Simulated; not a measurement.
## ZnBNH₂ClF: molecular dynamics (part 1 of 3)

- system: ZnBNH₂ClF, SMILES [NH2][Zn][B](F)Cl
- method: RKS r2SCAN-d4/def2-SVP

The geometry comes from this level: PBE0-D4/def2-TZVP.

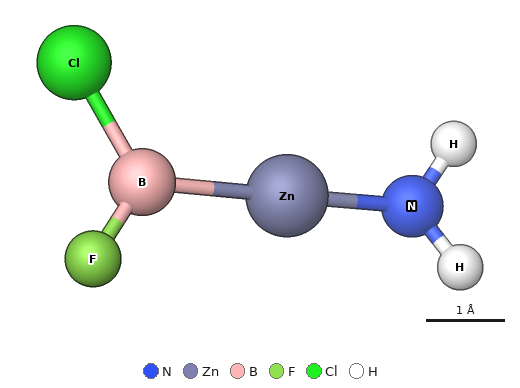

Fig. 1: The starting structure (ball-and-stick view, seen at a tilt). Sticks mark near contacts.

## Input
```yaml
crystal:
  periodic: [false, false, false]
  atoms:
    - {symbol: N, position_ang: [-1.426585, 1.317257, 0.437846]}
    - {symbol: Zn, position_ang: [-0.156411, 0.116052, -0.033290]}
    - {symbol: B, position_ang: [1.236378, -1.309560, -0.507174]}
    - {symbol: F, position_ang: [1.424606, -1.778430, -1.725967]}
    - {symbol: Cl, position_ang: [2.294319, -1.994342, 0.733776]}
    - {symbol: H, position_ang: [-1.432518, 1.785375, 1.329846]}
    - {symbol: H, position_ang: [-1.939789, 1.863658, -0.235036]}
basis:
  gaussian: {orbitals: def2-SVP}
hamiltonian: {xc: {name: r2SCAN}, dispersion: d4}
md: {timestep: 2 fs, n_steps: 50, ensemble: nvt_nose_hoover, temperature: 500, initial_velocities: maxwell_boltzmann, seed: 776}
```

Hardware: 4 threads of Arm Neoverse V1, 23 GiB of memory available, shared host.

Launch command:
```bash
dft run in.yaml --threads 4 --pin off --events-out ev --progress --plain --max-ram 10444MiB
```

## The program's output
```
Functional definition: r2SCAN
  name "r2SCAN"
  cite "Furness, Kaplan, Ning, Perdew & Sun, J. Phys. Chem. Lett. 11, 8208 (2020) doi:10.1021/acs.jpclett.0c02405"
  cite "Furness, Kaplan, Ning, Perdew & Sun, J. Phys. Chem. Lett. 11, 9248 (2020) doi:10.1021/acs.jpclett.0c03077"
  parent r2scan
  parameter k0 = 0.174
  parameter k1 = 0.065
  parameter a1 = 4.9479
  exchange = r2scan_x(k0 = k0, k1 = k1, a1 = a1)
  correlation = r2scan_c
1143 factors; their error is unknown
mean field evaluation 1: about -65832.2072 eV, gradient 7.5e1 eV
mean field evaluation 2: about -65773.1429 eV, gradient 1.5e2 eV
mean field evaluation 4: about -65842.2250 eV, gradient 1.4e1 eV
mean field evaluation 8: about -65842.5594 eV, gradient 1.1e-1 eV
mean field evaluation 16: about -65842.4999 eV, gradient 1.0e-3 eV
mean field -65842.49991170 eV, -2419.6672421055 hartree, gradient 3.0e-5 eV, S^2 0.000000; 0 other end points of the search recorded, 0 dependent functions left out
the calculation of the forces begins
reference -65842.49992424 eV, -2419.6672425665 hartree; 35, 35 occupied and 66, 66 virtual orbitals, 1143 factors
md step     0: t =     0.00 fs  T =   500.0 K  F+E_penalty+E_count = -65842.53236801 eV  E_kin = 0.323150 eV  conserved = -65842.20921801 eV  (29 SCF iters)
these checks for a lower state are left out or cut short: starts, cluster_reference, orbital_swaps, neighbouring_geometries, increment
1143 factors; their error is unknown
mean field -65842.34648998 eV, -2419.6616039613 hartree, gradient 7.3e-6 eV, S^2 0.000000; 0 other end points of the search recorded, 0 dependent functions left out
the calculation of the forces begins
reference -65842.34650264 eV, -2419.6616044266 hartree; 35, 35 occupied and 66, 66 virtual orbitals, 1143 factors
md step     1: t =     2.00 fs  T =   338.5 K  F+E_penalty+E_count = -65842.37893360 eV  E_kin = 0.218741 eV  conserved = -65842.16019953 eV  (32 SCF iters, 3 dispersion substeps)
[... from here on the SCF iterations and repeated set-up lines of each step are left out, up to the last step ...]
md step     2: t =     4.00 fs  T =   266.6 K  F+E_penalty+E_count = -65842.34317269 eV  E_kin = 0.172306 eV  conserved = -65842.17092562 eV  (30 SCF iters, 3 dispersion substeps)
md step     3: t =     6.00 fs  T =   170.6 K  F+E_penalty+E_count = -65842.28779484 eV  E_kin = 0.110243 eV  conserved = -65842.17769893 eV  (30 SCF iters, 3 dispersion substeps)
md step     4: t =     8.00 fs  T =   208.2 K  F+E_penalty+E_count = -65842.31990184 eV  E_kin = 0.134533 eV  conserved = -65842.18565885 eV  (31 SCF iters, 3 dispersion substeps)
md step     5: t =    10.00 fs  T =   283.4 K  F+E_penalty+E_count = -65842.36078949 eV  E_kin = 0.183169 eV  conserved = -65842.17816935 eV  (31 SCF iters, 3 dispersion substeps)
md step     6: t =    12.00 fs  T =   238.6 K  F+E_penalty+E_count = -65842.31413707 eV  E_kin = 0.154228 eV  conserved = -65842.16079241 eV  (31 SCF iters, 3 dispersion substeps)
md step     7: t =    14.00 fs  T =   294.4 K  F+E_penalty+E_count = -65842.39773095 eV  E_kin = 0.190250 eV  conserved = -65842.20877738 eV  (30 SCF iters, 3 dispersion substeps)
md step     8: t =    16.00 fs  T =   149.9 K  F+E_penalty+E_count = -65842.21306057 eV  E_kin = 0.096849 eV  conserved = -65842.11790016 eV  (30 SCF iters, 3 dispersion substeps)
md step     9: t =    18.00 fs  T =   290.5 K  F+E_penalty+E_count = -65842.35294864 eV  E_kin = 0.187782 eV  conserved = -65842.16732779 eV  (30 SCF iters, 3 dispersion substeps)
md step    10: t =    20.00 fs  T =   225.5 K  F+E_penalty+E_count = -65842.27113303 eV  E_kin = 0.145728 eV  conserved = -65842.12817547 eV  (30 SCF iters, 3 dispersion substeps)
md step    11: t =    22.00 fs  T =   430.1 K  F+E_penalty+E_count = -65842.45605083 eV  E_kin = 0.277984 eV  conserved = -65842.18170474 eV  (32 SCF iters, 3 dispersion substeps)
md step    12: t =    24.00 fs  T =   299.0 K  F+E_penalty+E_count = -65842.29096080 eV  E_kin = 0.193247 eV  conserved = -65842.10235415 eV  (31 SCF iters, 3 dispersion substeps)
md step    13: t =    26.00 fs  T =   310.0 K  F+E_penalty+E_count = -65842.36884628 eV  E_kin = 0.200364 eV  conserved = -65842.17402471 eV  (30 SCF iters, 3 dispersion substeps)
md step    14: t =    28.00 fs  T =   139.7 K  F+E_penalty+E_count = -65842.21156872 eV  E_kin = 0.090280 eV  conserved = -65842.12754323 eV  (30 SCF iters, 3 dispersion substeps)
md step    15: t =    30.00 fs  T =   265.2 K  F+E_penalty+E_count = -65842.32347975 eV  E_kin = 0.171390 eV  conserved = -65842.15906691 eV  (31 SCF iters, 3 dispersion substeps)
md step    16: t =    32.00 fs  T =   248.1 K  F+E_penalty+E_count = -65842.28617475 eV  E_kin = 0.160333 eV  conserved = -65842.13380144 eV  (33 SCF iters, 3 dispersion substeps)
md step    17: t =    34.00 fs  T =   319.3 K  F+E_penalty+E_count = -65842.39107843 eV  E_kin = 0.206356 eV  conserved = -65842.19384712 eV  (31 SCF iters, 3 dispersion substeps)
md step    18: t =    36.00 fs  T =   217.8 K  F+E_penalty+E_count = -65842.28868981 eV  E_kin = 0.140792 eV  conserved = -65842.15818446 eV  (31 SCF iters, 3 dispersion substeps)
md step    19: t =    38.00 fs  T =   216.7 K  F+E_penalty+E_count = -65842.29214597 eV  E_kin = 0.140048 eV  conserved = -65842.16339376 eV  (31 SCF iters, 3 dispersion substeps)
md step    20: t =    40.00 fs  T =   235.8 K  F+E_penalty+E_count = -65842.31518491 eV  E_kin = 0.152409 eV  conserved = -65842.17519614 eV  (32 SCF iters, 3 dispersion substeps)
md step    21: t =    42.00 fs  T =   276.2 K  F+E_penalty+E_count = -65842.34499993 eV  E_kin = 0.178487 eV  conserved = -65842.18028435 eV  (30 SCF iters, 3 dispersion substeps)
md step    22: t =    44.00 fs  T =   303.8 K  F+E_penalty+E_count = -65842.36669487 eV  E_kin = 0.196316 eV  conserved = -65842.18575820 eV  (31 SCF iters, 3 dispersion substeps)
md step    23: t =    46.00 fs  T =   202.8 K  F+E_penalty+E_count = -65842.27645185 eV  E_kin = 0.131071 eV  conserved = -65842.16222732 eV  (31 SCF iters, 3 dispersion substeps)
md step    24: t =    48.00 fs  T =   237.7 K  F+E_penalty+E_count = -65842.33277054 eV  E_kin = 0.153602 eV  conserved = -65842.19736841 eV  (30 SCF iters, 3 dispersion substeps)
md step    25: t =    50.00 fs  T =   209.6 K  F+E_penalty+E_count = -65842.26667966 eV  E_kin = 0.135457 eV  conserved = -65842.15086872 eV  (30 SCF iters, 3 dispersion substeps)
md step    26: t =    52.00 fs  T =   379.2 K  F+E_penalty+E_count = -65842.41412088 eV  E_kin = 0.245073 eV  conserved = -65842.19069764 eV  (31 SCF iters, 3 dispersion substeps)
md step    27: t =    54.00 fs  T =   332.8 K  F+E_penalty+E_count = -65842.34705439 eV  E_kin = 0.215074 eV  conserved = -65842.15612084 eV  (30 SCF iters, 3 dispersion substeps)
md step    28: t =    56.00 fs  T =   386.7 K  F+E_penalty+E_count = -65842.41599546 eV  E_kin = 0.249939 eV  conserved = -65842.19279377 eV  (31 SCF iters, 3 dispersion substeps)
md step    29: t =    58.00 fs  T =   206.9 K  F+E_penalty+E_count = -65842.24352086 eV  E_kin = 0.133716 eV  conserved = -65842.13874002 eV  (31 SCF iters, 3 dispersion substeps)
md step    30: t =    60.00 fs  T =   200.0 K  F+E_penalty+E_count = -65842.26607994 eV  E_kin = 0.129240 eV  conserved = -65842.16735313 eV  (30 SCF iters, 3 dispersion substeps)
md step    31: t =    62.00 fs  T =   178.9 K  F+E_penalty+E_count = -65842.22866211 eV  E_kin = 0.115608 eV  conserved = -65842.14510753 eV  (31 SCF iters, 3 dispersion substeps)
md step    32: t =    64.00 fs  T =   287.1 K  F+E_penalty+E_count = -65842.31270830 eV  E_kin = 0.185573 eV  conserved = -65842.16117474 eV  (31 SCF iters, 3 dispersion substeps)
md step    33: t =    66.00 fs  T =   340.3 K  F+E_penalty+E_count = -65842.34484309 eV  E_kin = 0.219924 eV  conserved = -65842.16172152 eV  (31 SCF iters, 3 dispersion substeps)
md step    34: t =    68.00 fs  T =   284.2 K  F+E_penalty+E_count = -65842.28497582 eV  E_kin = 0.183679 eV  conserved = -65842.14092301 eV  (29 SCF iters, 3 dispersion substeps)
md step    35: t =    70.00 fs  T =   233.1 K  F+E_penalty+E_count = -65842.25002505 eV  E_kin = 0.150641 eV  conserved = -65842.14142337 eV  (32 SCF iters, 3 dispersion substeps)
md step    36: t =    72.00 fs  T =   233.1 K  F+E_penalty+E_count = -65842.23607133 eV  E_kin = 0.150661 eV  conserved = -65842.12970345 eV  (31 SCF iters, 3 dispersion substeps)
md step    37: t =    74.00 fs  T =   427.8 K  F+E_penalty+E_count = -65842.39079824 eV  E_kin = 0.276493 eV  conserved = -65842.16189801 eV  (32 SCF iters, 3 dispersion substeps)
md step    38: t =    76.00 fs  T =   469.6 K  F+E_penalty+E_count = -65842.37647238 eV  E_kin = 0.303501 eV  conserved = -65842.12511205 eV  (33 SCF iters, 3 dispersion substeps)
md step    39: t =    78.00 fs  T =   480.1 K  F+E_penalty+E_count = -65842.41999646 eV  E_kin = 0.310264 eV  conserved = -65842.16672909 eV  (31 SCF iters, 3 dispersion substeps)
md step    40: t =    80.00 fs  T =   228.6 K  F+E_penalty+E_count = -65842.20998083 eV  E_kin = 0.147735 eV  conserved = -65842.12290331 eV  (30 SCF iters, 3 dispersion substeps)
md step    41: t =    82.00 fs  T =   249.3 K  F+E_penalty+E_count = -65842.26318059 eV  E_kin = 0.161106 eV  conserved = -65842.16527109 eV  (30 SCF iters, 3 dispersion substeps)
md step    42: t =    84.00 fs  T =   124.9 K  F+E_penalty+E_count = -65842.11453354 eV  E_kin = 0.080746 eV  conserved = -65842.09902998 eV  (32 SCF iters, 3 dispersion substeps)
md step    43: t =    86.00 fs  T =   338.1 K  F+E_penalty+E_count = -65842.34888956 eV  E_kin = 0.218507 eV  conserved = -65842.19825080 eV  (32 SCF iters, 3 dispersion substeps)
md step    44: t =    88.00 fs  T =   269.0 K  F+E_penalty+E_count = -65842.24395152 eV  E_kin = 0.173855 eV  conserved = -65842.14147384 eV  (31 SCF iters, 3 dispersion substeps)
md step    45: t =    90.00 fs  T =   395.8 K  F+E_penalty+E_count = -65842.35974088 eV  E_kin = 0.255779 eV  conserved = -65842.17926142 eV  (30 SCF iters, 3 dispersion substeps)
md step    46: t =    92.00 fs  T =   268.0 K  F+E_penalty+E_count = -65842.24215676 eV  E_kin = 0.173211 eV  conserved = -65842.14821238 eV  (32 SCF iters, 3 dispersion substeps)
md step    47: t =    94.00 fs  T =   331.7 K  F+E_penalty+E_count = -65842.32585167 eV  E_kin = 0.214404 eV  conserved = -65842.19436389 eV  (31 SCF iters, 3 dispersion substeps)
md step    48: t =    96.00 fs  T =   350.6 K  F+E_penalty+E_count = -65842.29839061 eV  E_kin = 0.226589 eV  conserved = -65842.15892872 eV  (32 SCF iters, 3 dispersion substeps)
md step    49: t =    98.00 fs  T =   383.4 K  F+E_penalty+E_count = -65842.31909530 eV  E_kin = 0.247780 eV  conserved = -65842.16301956 eV  (31 SCF iters, 3 dispersion substeps)
these checks for a lower state are left out or cut short: starts, cluster_reference, orbital_swaps, neighbouring_geometries, increment
1143 factors; their error is unknown
mean field -65842.32997673 eV, -2419.6609971105 hartree, gradient 6.7e-6 eV, S^2 0.000000; 0 other end points of the search recorded, 0 dependent functions left out
the calculation of the forces begins
reference -65842.32998912 eV, -2419.6609975661 hartree; 35, 35 occupied and 66, 66 virtual orbitals, 1143 factors
1143 factors; their error is unknown
mean field evaluation 416: about -65842.0416 eV, gradient 1.5e1 eV
mean field -65842.32997673 eV, -2419.6609971105 hartree, gradient 6.8e-6 eV, S^2 0.000000; 1 other end points of the search recorded, 0 dependent functions left out
the calculation of the forces begins
reference -65842.32998912 eV, -2419.6609975661 hartree; 35, 35 occupied and 66, 66 virtual orbitals, 1143 factors
md step    50: t =   100.00 fs  T =   408.9 K  F+E_penalty+E_count = -65842.36262679 eV  E_kin = 0.264240 eV  conserved = -65842.19506611 eV  (31 SCF iters, 3 dispersion substeps)
```

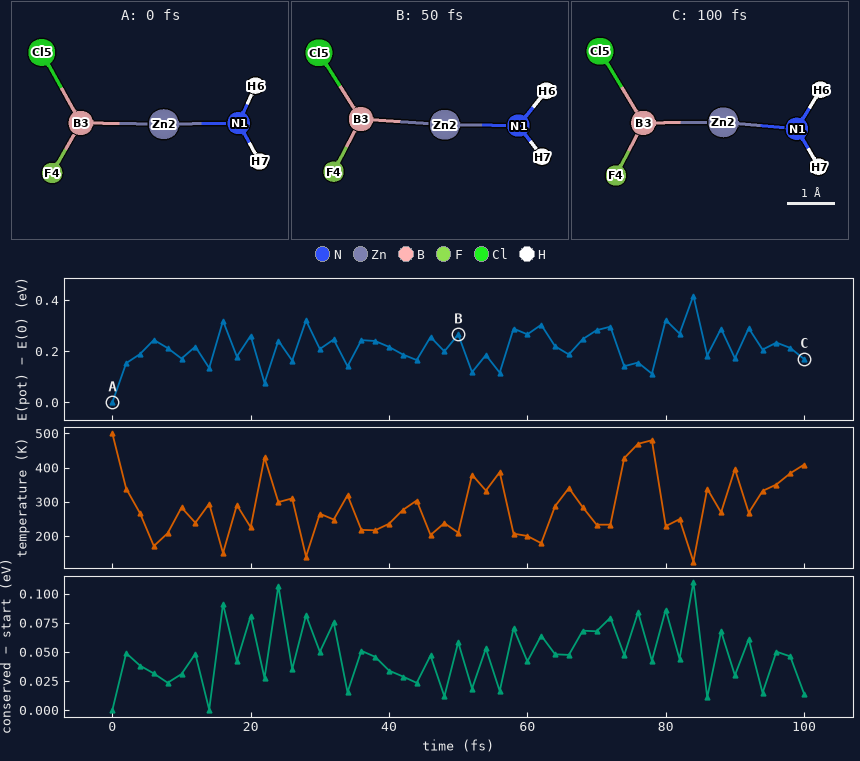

Fig. 2: Frames of the molecular dynamics (ball-and-stick, seen at a tilt) above the curves, on which the letters mark them. The trajectory kept here has 51 frames over 100 fs. The temperature starts at 500 K, ranges from 125 to 500 K and averages 308 K over the second half. The potential energy ends 0.170 eV above its first value. The conserved quantity stays within 0.11 eV. After an unweighted best fit of the last frame on the first, the root-mean-square displacement is 0.12 Å.

```
Total energy: -65842.36263919 eV, -2419.6621974338 hartree
Atom 0 at    -1.416546     1.333359     0.302062 Å, force     1.616501    -1.329890     0.741202 eV/Å
Atom 1 at    -0.142803     0.103566    -0.002119 Å, force    -0.489397     0.517958    -0.202180 eV/Å
Atom 2 at     1.200961    -1.234392    -0.492428 Å, force     1.270803    -1.628699    -0.675227 eV/Å
Atom 3 at     1.341146    -1.725112    -1.757814 Å, force    -0.048496     0.547497     1.442613 eV/Å
Atom 4 at     2.327867    -2.019634     0.748139 Å, force    -0.699029     0.514081    -0.856464 eV/Å
Atom 5 at    -1.644888     1.525288     1.256144 Å, force    -0.522436     0.477516     0.532244 eV/Å
Atom 6 at    -1.976541     1.788309    -0.359337 Å, force    -1.127946     0.901536    -0.982186 eV/Å
Dipole moment:    -0.334027     0.306958     0.099084 e Å
```

## Trajectory as extended XYZ (Å, eV, eV/Å), 51 frames, from step=0 to step=50
```
7
Properties=species:S:1:pos:R:3:forces:R:3 step=0 time_fs=0.0 energy=-65842.53237 temperature=500.0
N    -1.4266    1.3173    0.4378    0.3765  -0.5734  -0.1459
Zn   -0.1564    0.1161   -0.0333    0.0550  -0.0662  -0.0217
B     1.2364   -1.3096   -0.5072   -0.3936   0.3845   0.1405
F     1.4246   -1.7784   -1.7260    0.0528  -0.1096  -0.2766
Cl    2.2943   -1.9943    0.7338    0.1741  -0.1104   0.1945
H    -1.4325    1.7854    1.3298   -0.0427   0.2238   0.3333
H    -1.9398    1.8637   -0.2350   -0.2222   0.2513  -0.2240
7
Properties=species:S:1:pos:R:3:forces:R:3 step=1 time_fs=2.0 energy=-65842.37893 temperature=338.5
N    -1.4119    1.3009    0.4371   -1.9533   2.5824  -0.6208
Zn   -0.1620    0.1214   -0.0328    0.6864  -0.5965  -0.1928
B     1.2515   -1.3213   -0.5123   -0.8534   0.9016   0.6656
F     1.4231   -1.7781   -1.7225    0.2067  -0.3756  -0.8315
Cl    2.2973   -1.9973    0.7336    0.2922  -0.1955   0.2643
H    -1.4896    1.8285    1.3322    0.2661  -0.6975  -0.7214
H    -1.9653    1.9263   -0.2642    1.3553  -1.6189   1.4366
```

Time and hardware: the run behind this (7 atoms in its input) took 1.9 min (wall time) on 4 threads of Arm Neoverse V1. The machine was shared with other jobs. The program was a development build.
